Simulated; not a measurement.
# The crystal structure of Sb

Sb (space group P4/mmm, No. 123), with a = 3.054 Å and c = 3.075 Å. Cell and atoms were relaxed with PBEsol.

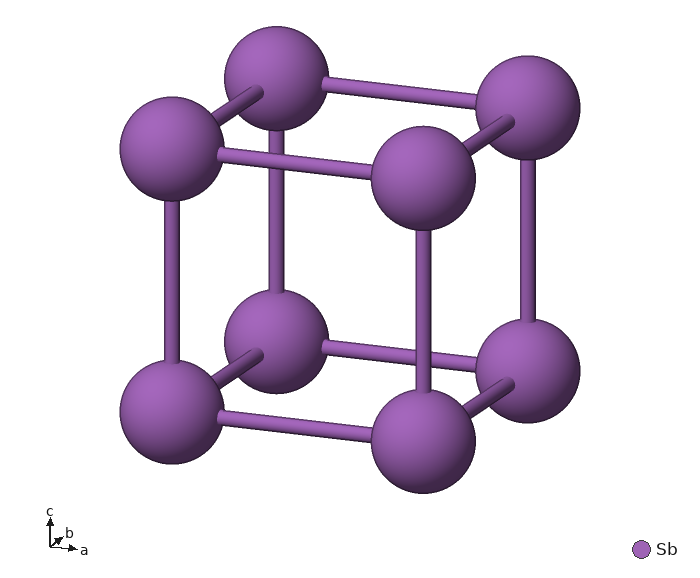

Around each Sb lie six Sb, at the corners of an octahedron, 3.05–3.07 Å away. The bonds link all atoms into one three-dimensional net.

The conventional cell holds 1 formula unit in 28.7 Å³, which makes a density of 7.05 g/cm³. This is not the usual form of Sb, which has the space group R3̄m.

Measured cost: 4.4 s on 4 threads of AMD EPYC 7R43 (Zen 3), shared host (cell relaxation, PBEsol, Sb, 1 atom, k-mesh 12×12×12, cutoff 420 eV).
